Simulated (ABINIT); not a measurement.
# Sb: a phonon dispersion with imaginary modes

Sb, cubic, space group Im3̄m (No. 229), a = 3.709 Å. Frequencies computed with LDA in ABINIT by density-functional perturbation theory on 4 × 4 × 4 wavevectors (a plane-wave cutoff of 980 eV and 16 × 16 × 16 k-points), at the computed lattice constants.

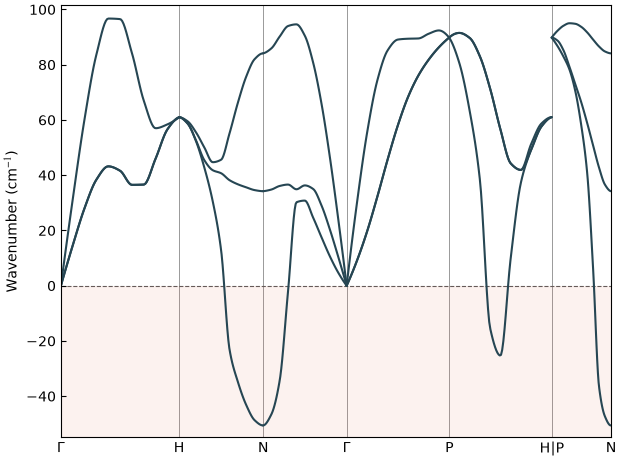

What lies below zero in the plot are imaginary frequencies. One branch dips below zero; the softest mode has 50.6i cm⁻¹, at N. A static lattice of this kind isn't a minimum of the energy with LDA: displacing the atoms along the softest mode lowers it. Whether the structure survives at higher temperature isn't settled by this: that takes anharmonic calculations.

This is not the usual form of Sb, which has the space group R3̄m.

Wall times in the study that this comes from, which may hold more runs than are used here (ABINIT, LDA, Sb, 1 atom, k-mesh 16×16×16, cutoff 36 Ha), on shared hosts:

| run | q-mesh | hardware | wall time |
| --- | --- | --- | --- |
| single point | – | 8 MPI ranks of Arm Neoverse V2 | 15 s |
| phonons by linear response | 4×4×4 | 8 MPI ranks of Arm Neoverse V2 | 49 min |
| phonon dispersion | 4×4×4 | 1 thread of Arm Neoverse V2 | 0.52 s |

Each time is that of one step. Some steps read the files of earlier runs, which need not all be listed here.
